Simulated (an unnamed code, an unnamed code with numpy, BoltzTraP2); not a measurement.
# What limits the mobility in Mg2NCl

Wanted: Fröhlich constants, polaron energies and a first estimate of mobilities in Mg2NCl. The cell was relaxed beforehand at this level; its volume lies 3.2 % under that of the starting entry.

Method: DFT PBEsol, scalar-relativistic, plane waves, PAW, in the unnamed code.

## 1. Starting point

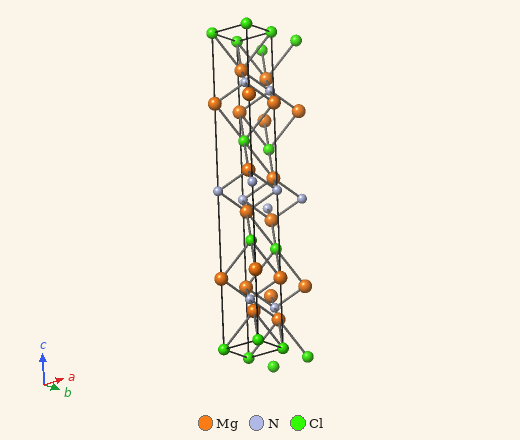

The starting structure, seen from a free direction (magnesium orange, nitrogen light blue, chlorine green). 1×2×1 cells are drawn. This picture shows the conventional cell, with its axes. Bonds to atoms that aren't drawn are left out. Some periodic images of atoms are drawn too.

## 2. Tighter thresholds

The runs that follow take small differences, which need a base closer to rest than an ordinary relaxation gives.

File input.yaml:

```yaml
crystal:
  lattice:
    - [1.6434965372, 0.9488730035, 5.9319322633]
    - [-1.6434965372, 0.9488730035, 5.9319322633]
    - [0.0, -1.897746501, 5.9319321842]
  atoms:
    - { symbol: Mg, position: [0.2231994051, 0.2231994051, 0.2231994051] }
    - { symbol: Mg, position: [0.7768005949, 0.7768005949, 0.7768005949] }
    - { symbol: "N", position: [0.5, 0.5, 0.5] }
    - { symbol: Cl, position: [1.0, 0.0, 0.0] }
kpoints:
  mp_grid: { grid: [9, 9, 9] }
hamiltonian:
  xc: pbesol
scf:
  occupations: { method: fixed }
output:
  forces: true
  stress: true
  eigenvalues: true
relax:
  adjacent_minimum: "off"
  f_tol: 0.001
  max_steps: 60
  cell: { stress_tol: 0.01 }
```

Command:

```sh
dft run input.yaml --threads 2 --pin off --max-ram 5120MiB --backend cpu --events-out ev --progress --plain --runs-dir out
```

Numbers of over 12 decimals in the logs are rounded to 6 here.

The program printed:

```text
[...]
cell:  # Å, volume = 55.5040 Å³
    - [1.643497, 0.948873, 5.931932]
    - [-1.643497, 0.948873, 5.931932]
    - [0.0, -1.897747, 5.931932]
  atoms:
    - { symbol: Mg, position: [0.223199, 0.223199, 0.2231994051] }
    - { symbol: Mg, position: [0.7768005949, 0.7768005949, 0.7768005949] }
    - { symbol: N, position: [0.500000, 0.500000, 0.5] }
    - { symbol: Cl, position: [1.0, 5.551115123125783e-17, -5.551115123125783e-17] }
[key lines of the parts left out:]
SCF converged after 6 iterations
Free energy (F): -5268.257271 eV
Fermi energy:    7.634448 eV
P = ⅓ Tr σ = -0.0022 GPa (-0.022 kbar)
```

It took 4.2 s on 2 threads of Arm Neoverse V2, shared host; peak memory 0.37 GiB; 8 s of CPU time.

Little changed from the start: no atom moved by 0.005 Å and no cell edge by 0.1 %.

Numbers from this step:

```
free energy                         : -5268.2573 eV
pressure                            : -0.002241 GPa
energy per atom                     : -1317.0643 eV
volume per atom                     : 13.88 Å³
VBM k                               : 0, 0, 0
CBM k                               : 0, 0, 0
gap on the ground-state mesh        : 2.359 eV
direct gap on the ground-state mesh : 2.359 eV
```

## 3. Effective masses

The curvature is taken from levels at small steps around each extremum, in 13 directions and at two step lengths.

File input.yaml:

```yaml
crystal:
  lattice:
    - [1.6434965372, 0.9488730034, 5.9319322633]
    - [-1.6434965372, 0.9488730034, 5.9319322633]
    - [0.0, -1.8977465011, 5.9319321842]
  atoms:
    - { symbol: Mg, position: [0.2231994051, 0.2231994051, 0.2231994051] }
    - { symbol: Mg, position: [0.7768005949, 0.7768005949, 0.7768005949] }
    - { symbol: "N", position: [0.5, 0.5, 0.5] }
    - { symbol: Cl, position: [1.0, 0.0, 0.0] }
kpoints:
  mp_grid: { grid: [9, 9, 9] }
hamiltonian:
  xc: pbesol
scf:
  occupations: { method: gaussian, width: 0.01 }
  n_extra_bands: 10
output:
  eigenvalues: true
  eigenstates:
    kpoints:
      - [0.0, 0.0, 0.0]
      - [0.002092565, -0.002092565, 0.0]
      - [0.001208143, 0.001208143, -0.002416286]
      - [0.007552771, 0.007552771, 0.007552771]
      - [0.002333953, -0.000625381, -0.001708572]
      - [0.000625381, -0.002333953, 0.001708572]
      - [0.006820282, 0.003860949, 0.005340615]
      - [-0.003860949, -0.006820282, -0.005340615]
      [... 151 more points cut here ...]
checkpoint:
  read: start.run
  write: ck
  compress: false
  write_wavefunctions: false
  write_every: 100000
```

The program printed:

```text
Warning: checkpoint.read: basis.xc_grid differs: saved 2, current 1 (points along each axis for each point of the dense box; where the key is left out runs that use forces, runs that use the stress, dielectric runs by a finite field, finite-displacement phonons, runs of phonons.displacement_patterns under a GGA or a meta-GGA, phonons by method: dfpt, dielectric runs by the response, runs on support functions, runs on [...]
[...]
--- Band table (eV; the first three rows and the last of 85) ---
  k-point 0: bands = [... 12 lower, 5.2669, 6.6140, 7.6345, 7.6345, 9.9931, 12.9121, 16.2546, 16.4224, ... 6 higher]
  k-point 1: bands = [... 12 lower, 5.1534, 6.5883, 6.9063, 7.5263, 10.6680, 13.5302, 15.4145, 16.3934, ... 6 higher]
  k-point 2: bands = [... 12 lower, 4.8853, 5.5971, 6.5354, 7.2716, 11.7813, 13.7346, 14.8419, 15.1181, ... 6 higher]
  k-point 84: bands = [... 12 lower, 5.1601, 5.3220, 7.0397, 7.5079, 12.7370, 13.0070, 14.5461, 15.4751, ... 6 higher]
[key lines of the parts left out:]
SCF converged after 6 iterations
Free energy (F): -5268.257274 eV
Fermi energy:    8.813771 eV
```

Wall time 4.8 s (2 threads); peak memory 0.36 GiB.

This step gave:

| Property | Result |
| --- | --- |
| gap | 2.359 eV |
| least direct gap at the extrema | 2.359 eV |

Principal masses from central differences at 0.008 and 0.03 1/Å; none where several bands meet, where no mass tensor could be fitted or where the gap at the point is too small for a parabola. Band extrema:

| band | point | k1 | k2 | k3 | valleys in the zone | degeneracy | E - E_VBM (eV) | direct gap there (eV) | m1 (m_e) | m2 (m_e) | m3 (m_e) | DOS mass of one valley (m_e) | conductivity mass (m_e) | non-parabolicity (1/eV) |
| --- | --- | --- | --- | --- | --- | --- | --- | --- | --- | --- | --- | --- | --- | --- |
| conduction | Γ | 0 | 0 | 0 | 1 | 1 | 2.359 | 2.359 | 0.195 | 0.265 | 0.265 | 0.239 | 0.236 | - |
| conduction | F | 0 | -0.5 | -0.5 | 3 | 1 | 3.159 | 3.895 | 0.286 | 0.67 | 0.675 | 0.506 | 0.464 | - |
| valence | Γ | 0 | 0 | 0 | 1 | 2 | 0 | 2.359 | - | - | - | - | - | - |

The refined gap is 2.359 eV, within a few meV of the value on the ground-state mesh.

## 4. Deformation potentials

Levels of different cells share no zero. Differences between bands need none; single edges are taken against a deep semicore band.

This step: DFT PBEsol, scalar-relativistic, plane waves, PAW (unnamed code with numpy post-processing).

This step gave:

```
modulus for uniform scaling (Voigt)     : 87.1 GPa
conduction volume potential             : -3.774 eV, from the deepest semicore band
valence volume potential                : 1.497 eV, from the deepest semicore band
longitudinal constants                  : 214.1, 214.1, 160.5 GPa, along x, y and z of the run's Cartesian frame, ions relaxed
effective acoustic potentials           : 5.78, 2.54 eV, electrons and holes, as the scattering model takes them: the volume part, with a shear part where a uniaxial potential or b and d were obtained; below cubic symmetry the r.m.s. over the strain directions that were run, each counted once
bulk modulus                            : 84.7 GPa
volume deformation potential of the gap : -5.271 eV, dE_gap/dlnV
pressure coefficient of the gap         : 71.1 meV/GPa
```

Central differences at +-0.005; hydro per unit volume strain; mean over a degenerate set; potential at the nuclei: smooth potential under a Gaussian of 0.2 Å, mean over atoms; neither reference gives absolute potentials. Deformation, by row:

| strain | band | point | kx (Å⁻¹) | ky (Å⁻¹) | kz (Å⁻¹) | dE/d(strain), from the electrostatic potential at the nuclei (eV) | the same from the deepest semicore band (eV) | lowest branch less the mean (eV) | highest branch less the mean (eV) |
| --- | --- | --- | --- | --- | --- | --- | --- | --- | --- |
| hydro | conduction | Γ | 0 | 0 | 0 | - | -3.774 | - | - |
| hydro | valence | Γ | 0 | 0 | 0 | - | 1.497 | 0 | 0 |
| xx | conduction | Γ | 0 | 0 | 0 | - | -1.662 | - | - |
| xx | valence | Γ | 0 | 0 | 0 | - | 1.181 | -2.554 | 2.554 |
| zz | conduction | Γ | 0 | 0 | 0 | - | -8 | - | - |
| zz | valence | Γ | 0 | 0 | 0 | - | 2.225 | 0 | 0 |

One per cent more volume, by uniform scaling, moves the gap of 2.36 eV by -53 meV.

## 5. Linear response at Γ

The response to fields and displacements at Γ gives ε∞, the Born charges and the optical modes.

This step: DFT PBEsol, scalar-relativistic, plane waves, PAW (unnamed code).

input.yaml, the sections that differ from step 3:

```yaml
scf:
  occupations: { method: fixed }
output:
  eigenvalues: true
phonons:
  method: dfpt
  dielectric: true
  rigid_motions: translations
# crystal, kpoints, hamiltonian: as in step 3
# checkpoint: removed
```

The program printed:

```text
[...]
Crystal: 4 atoms, lattice volume = 55.504 Å³
Basis set: ecut = 420 eV, 1099 PW (Γ), exchange–correlation on 90×90×90 points (8 copies of the dense FFT grid, shifted against one another)
Bands: 20, of which v1, the nominal top of the filled ones, is band 16 counted from 1 (15 counted from 0)
Symmetry: 12 space group operations
k-points: 205 of 729 (irreducible under 2 space group operations, time reversal used)
[...]
optical modes at Γ + LO–TO along q̂ = [1.0000, 0.0000, 0.0000]:
      ω (cm⁻¹)  modes    IR ((D/Å)²/amu)
[...]
optical modes at Γ + LO–TO along q̂ = [0.0000, 1.0000, 0.0000]:
      ω (cm⁻¹)  modes    IR ((D/Å)²/amu)
[...]
optical modes at Γ + LO–TO along q̂ = [0.0000, 0.0000, 1.0000]:
      ω (cm⁻¹)  modes    IR ((D/Å)²/amu)
[...]
273.82      2             0.0000
        448.63      1             0.0000
        460.85      2            38.2047
        571.61      1            16.1112
[key lines of the parts left out:]
SCF converged after 8 iterations
Free energy (F): -5268.257271 eV
Fermi energy:    7.634449 eV
```

Wall time 3.1 min (2 threads); peak memory 1.2 GiB.

Numbers from this step:

```yaml
point_group: -3m
```

ε∞:

```
4.47 0.00 0.00
0.00 4.47 0.00
0.00 0.00 4.95
```

ε₀ (ions relaxed, fixed cell):

```
15.64  0.00  0.00
 0.00 15.64  0.00
 0.00  0.00 16.58
```

Born charge (rows field, columns displacement) (e), principal values of the symmetric part by kind of site:

| atom | atoms with these values | low | middle | high | mean |
| --- | --- | --- | --- | --- | --- |
| Mg1 | 2 | 1.98 | 1.98 | 2.11 | 2.02 |
| N3 | 1 | -2.74 | -2.74 | -2.21 | -2.57 |
| Cl4 | 1 | -2.00 | -1.22 | -1.22 | -1.48 |

In full for Cl4:

```
-1.22  0.00  0.00
 0.00 -1.22  0.00
 0.00  0.00 -2.00
```

Transverse modes. Lines of the infrared spectrum (strongest = 100):

| position (cm⁻¹) | label | IR intensity ((D/A)^2/amu), degenerate modes summed, relative |
| --- | --- | --- |
| 92 | Eu | 9.0 |
| 180 | A2u | 21 |
| 274 | Eg | 0.0 |
| 449 | A1g | 0.0 |
| 461 | Eu | 100 |
| 468 | A2u | 29 |

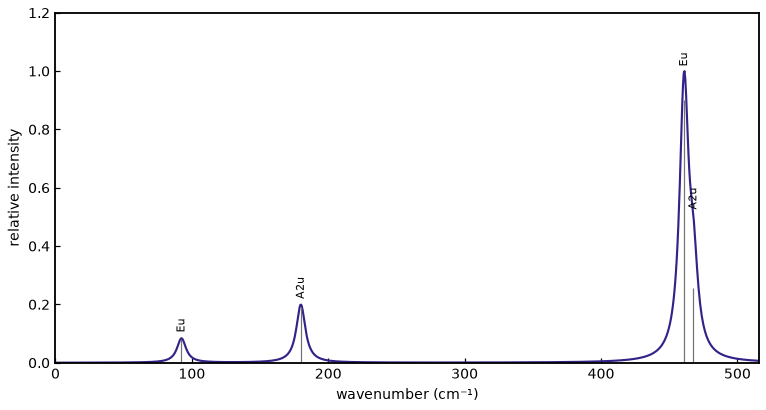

The infrared spectrum, broadened with Lorentzians of width 8 cm⁻¹; bars mark the lines.

No LO-TO term; unit eigenvectors of the mass-weighted matrix. The modes at Γ (shares of kinetic energy by element, %):

| mode | frequency (cm⁻¹) | symmetry | Mg % | N % | Cl % |
| --- | --- | --- | --- | --- | --- |
| 1 | 0.0 | - | 50 | 14 | 36 |
| 2 | 0.0 | - | 50 | 14 | 36 |
| 3 | 0.0 | - | 50 | 14 | 36 |
| 4 | 92.4 | Eu | 29 | 7 | 64 |
| 5 | 92.4 | Eu | 29 | 7 | 64 |
| 6 | 179.9 | A2u | 39 | 1 | 60 |
| 7 | 273.8 | Eg | 100 | 0 | 0 |
| 8 | 273.8 | Eg | 100 | 0 | 0 |
| 9 | 448.6 | A1g | 100 | 0 | 0 |
| 10 | 460.9 | Eu | 21 | 79 | 0 |
| 11 | 460.9 | Eu | 21 | 79 | 0 |
| 12 | 467.7 | A2u | 11 | 85 | 3 |

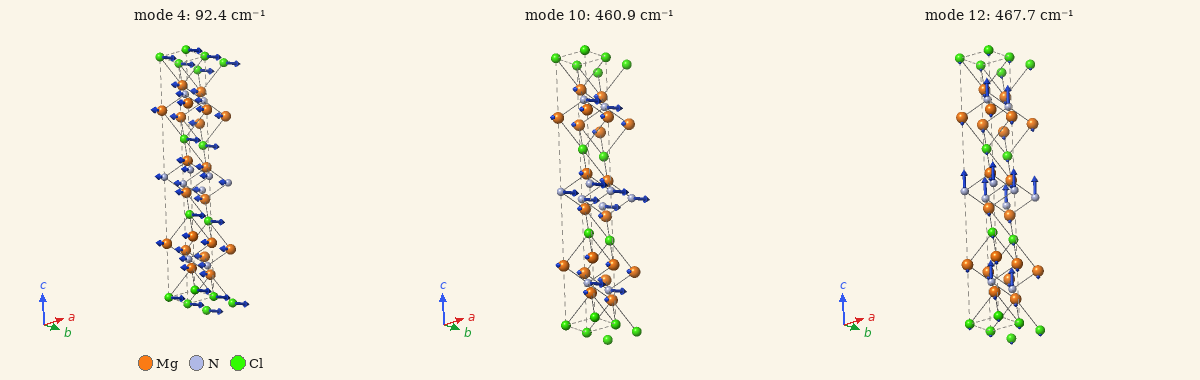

Displacement patterns of modes 4, 10 and 12 at Γ; arrows are exaggerated. Bonds to atoms that aren't drawn are left out. 1×2×1 conventional cells are drawn. Some periodic images of atoms are drawn too.

The ions raise the dielectric constant from 4.63 to 16.0, as means over the axes. At Γ itself the modes leave out the LO-TO term; with it the longitudinal polar modes lie above their transverse partners.

## 6. Polaron and mobility models

The masses and dielectric data now enter closed formulas: Feynman's polaron for polar coupling, and, with the potentials and the stiffness, relaxation times for acoustic, polar and impurity scattering.

This step: DFT PBEsol, scalar-relativistic, plane waves, PAW (unnamed code with numpy post-processing).

Numbers from this step:

```
electron hydrogenic level : 12.6 meV, effective-mass donor or acceptor, conductivity mass and static constant
electron bohr radius      : 35.7 Å
```

Parabolic valleys; elastic rates added, polar scattering with in-scattering (Rode's ladder). Electrons at 300 K, model:

| n = N_ionised (cm^-3) | mobility (cm²/Vs) | \|S\| (uV/K) | conductivity (S/cm) | power factor (uW/cm K²) |
| --- | --- | --- | --- | --- |
| 1.00e15 | 319 | 851 | 0.0511 | 0.037 |
| 1.00e16 | 316 | 653 | 0.506 | 0.216 |
| 1.00e17 | 297 | 457 | 4.76 | 0.996 |
| 1.00e18 | 237 | 267 | 37.9 | 2.7 |
| 1.00e19 | 152 | 110 | 244 | 2.96 |
| 1.00e20 | 183 | 31 | 2940 | 2.77 |

Isotropic Froehlich model, one effective LO mode; binding, v, w, mass and radius near 0 K, while the mobility takes v and w at 300 K. Polarons, by row:

| carrier | Froehlich alpha | alpha hw (meV) | Feynman binding energy (meV) | v | w | model mass v²/w² (band masses) | radius (Å) | Hellwarth mobility at 300 K (cm²/Vs) |
| --- | --- | --- | --- | --- | --- | --- | --- | --- |
| electron | 1.12 | 67.9 | 69.2 | 3.07 | 2.8 | 1.21 | 38.8 | 135 |
| hole | 4.05 | 245 | 262 | 3.65 | 2.3 | 2.53 | 5.25 | 2.22 |

300 K, model. Table of mobility, electron, mobility by carriers:

| carriers (cm^-3) | mobility, electron, mobility (cm²/Vs) |
| --- | --- |
| 1.0e15 | 319 |
| 1.0e16 | 316 |
| 1.0e17 | 297 |
| 1.0e18 | 237 |
| 1.0e19 | 152 |
| 1.0e20 | 183 |

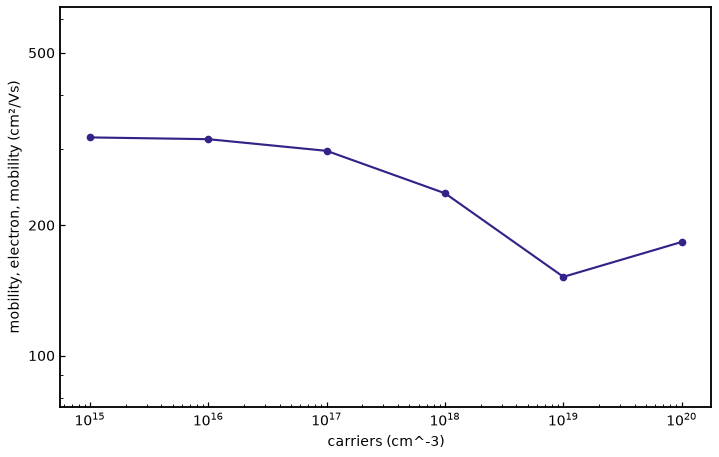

Mobility, electron, mobility against carriers.

Models at n = N_ionised = 1e16 cm^-3; no intervalley or optical deformation scattering. Table of electron mobility by temperature; values in cm²/Vs:

| temperature (K) | Hellwarth polaron | acoustic | polar optical | impurity | total |
| --- | --- | --- | --- | --- | --- |
| 100 | 6160 | 67400 | 46800 | 32700 | 12000 |
| 150 | 847 | 36800 | 4420 | 52100 | 3340 |
| 200 | 331 | 23900 | 1270 | 73200 | 1140 |
| 300 | 135 | 13000 | 329 | 1.2e5 | 316 |
| 400 | 87.4 | 8450 | 162 | 1.7e5 | 158 |
| 500 | 67.5 | 6050 | 106 | 2.3e5 | 104 |
| 700 | 49.7 | 3650 | 66.9 | 3.5e5 | 65.6 |

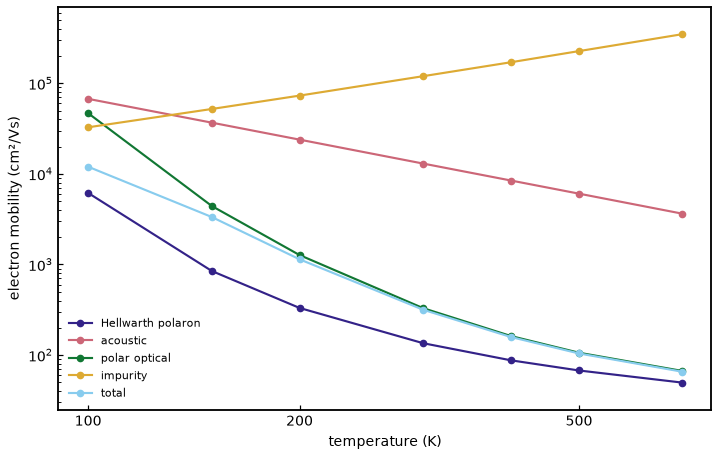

Electron mobility, plotted against temperature.

Models at n = N_ionised = 1e16 cm^-3; no intervalley or optical deformation scattering. Table of hole mobility, Hellwarth polaron by temperature:

| temperature (K) | hole mobility, Hellwarth polaron (cm²/Vs) |
| --- | --- |
| 100 | 104 |
| 150 | 14.2 |
| 200 | 5.47 |
| 300 | 2.22 |
| 400 | 1.48 |
| 500 | 1.19 |
| 700 | 0.951 |

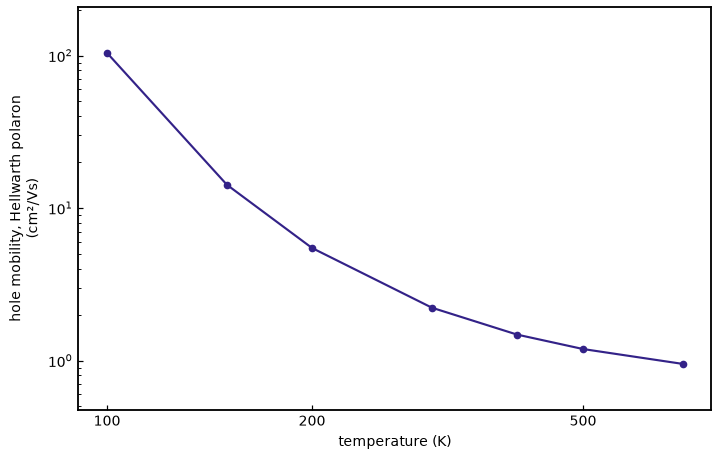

Hole mobility, Hellwarth polaron, plotted against temperature.

Formulas: α = (e²/4πε₀ħ)(1/ε∞ − 1/ε₀)√(m/2ħω) with the density-of-states mass of one valley; Feynman's variational v and w at temperature (Ōsaka), with Hellwarth's mobility on the conductivity mass; acoustic rate ∝ D² kT g(E)/C; Brooks–Herring impurities; elastic rates added at each energy, and the polar term solved with its in-scattering on Rode's ladder of energies E ± ħω; hydrogenic level 13.6 eV · m/ε₀² on the conductivity mass. The relaxation-time rows were computed again from the same inputs, since a first pass had left out the in-scattering and read low.

The models took:

| Quantity | Value |
| --- | --- |
| masses from | DFT PBEsol, scalar-relativistic, plane waves, PAW  |
| coupling from | DFT PBEsol, scalar-relativistic, plane waves, PAW  |
| ε∞ | 4.631  |
| ε static | 15.95  |
| LO energy | 60.37 meV, effective (Hellwarth-Biaggio B) |
| longitudinal modulus | 196.2 GPa |
| potential reference | deepest semicore band  |
| electron DOS mass | 0.239 m_e, one valley and band |
| electron conductivity mass | 0.236 m_e |
| electron valleys or bands | 1  |
| electron deformation potential | 5.78 eV (0.5 at least) |
| hole DOS mass | 3.11 m_e, one valley and band |
| hole conductivity mass | 1.82 m_e |
| hole valleys or bands | 2  |

## 7. Summary of results

```
electron polaron                           : α = 1.12, binding 69.2 meV, Hellwarth mobility (polar modes) 135 cm²/Vs at 300 K
hole polaron                               : α = 4.05, binding 262 meV, Hellwarth mobility (polar modes) 2.22 cm²/Vs at 300 K
electron mobility, model, 300 K, 1e17 cm⁻³ : 297 cm²/Vs
electron hydrogenic level                  : 12.6 meV, effective-mass donor or acceptor, conductivity mass and static constant
electron bohr radius                       : 35.7 Å
```

**Reading.** The relaxation-time mobilities include in-scattering, computed again from the inputs after a first pass without it. Both carriers couple with intermediate strength, and form large polarons of raised mass. No relaxation-time mobility is given for the hole: its polar coupling is too strong for a scattering picture. The continuum model cannot tell whether a carrier traps itself on a few atoms, as holes do in many halides and oxides. Two models stand side by side: the polaron model dresses the carrier and counts polar modes alone, while the relaxation-time model keeps the bare mass and adds acoustic and impurity scattering, so their mobilities need not agree. Hellwarth's formula also reads low where kT is well under the phonon energy, by about 3kT/2ħω. For electrons at 300 K and 1e16 cm⁻³ the polar optical scattering limits the model's mobility. The pressure coefficient in the table follows from the strain along each axis, since pressure strains this cell unevenly. These are closed-form models on parabolic, isotropic bands, good for trends. They leave out intervalley, optical deformation and piezoelectric scattering, so where polar coupling is weak the mobilities can be several times too high, for holes up to ten times. Semilocal functionals usually give gaps that are too small, and light masses that are too light along with them. Heavy hole masses rest on level differences of a few meV, which the changing plane-wave count disturbs at this cutoff; they can be off by a quarter. Below cubic symmetry pressure strains the axes unequally, so the pressure coefficient is built from the potentials along the axes and differs from −a/B.

[Launcher and loader lines and one remark on files are left out of these logs.]

[Logs are printed without paths, hosts, clocks, repeated set-up lines and the standing remarks that a program may print on its own settings, such as how far it seeks lower states.]

[Hosts, paths, dates, database ids (printed as entryN), source tags and the programs' standing remarks are cut or masked in the printed files.]
